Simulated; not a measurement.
# Phonon branches of MgO

Periclase (MgO), cubic, space group Fm3̄m (No. 225); a = 4.214 Å. The plot shows phonons computed with PBEsol from force constants that density-functional perturbation theory gave on 4 × 4 × 4 wavevectors (a plane-wave cutoff of 420 eV and 12 × 12 × 12 k-points), at the computed lattice constants.

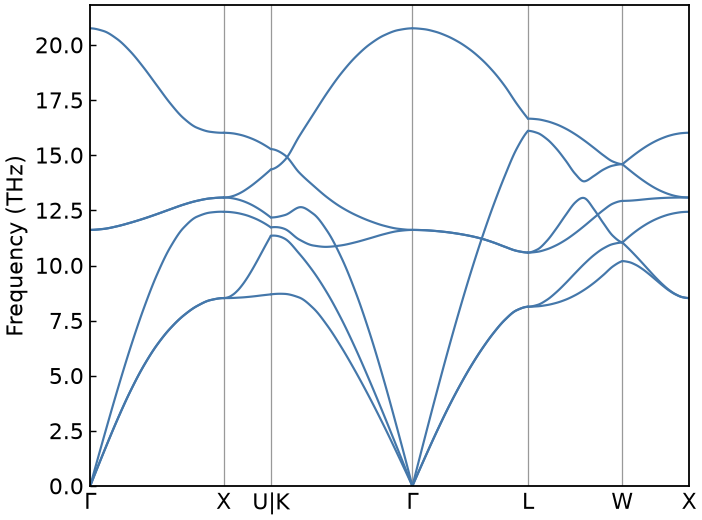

On the lines shown the spectrum ends at 20.76 THz, at Γ. The slopes of the acoustic branches next to Γ give speeds of sound towards X of 6.4 km/s for the two transverse waves and 9.1 km/s for the longitudinal one. The zero-point energy comes to 72 meV per atom. The LO–TO splitting is included. It puts the highest mode at Γ, approached from X, at 20.76 THz; without it all modes there would lie at 11.62 THz or below.

| point | frequencies (THz) |
| --- | --- |
| Γ | 0.00 (3×), 11.62 (2×), 20.76 |
| X | 8.53 (2×), 12.44, 13.09 (2×), 16.02 |
| U, K | 8.69, 11.35, 11.73, 12.18, 14.36, 15.28 |
| L | 8.13 (2×), 10.59 (2×), 16.11, 16.66 |
| W | 10.20, 11.04 (2×), 12.93, 14.60 (2×) |

Measured cost: 74 s on 4 threads of Arm Neoverse V1, shared host (DFPT phonons, PBEsol, MgO, 2 atoms, k-mesh 12×12×12, cutoff 420 eV, q-mesh 4×4×4).
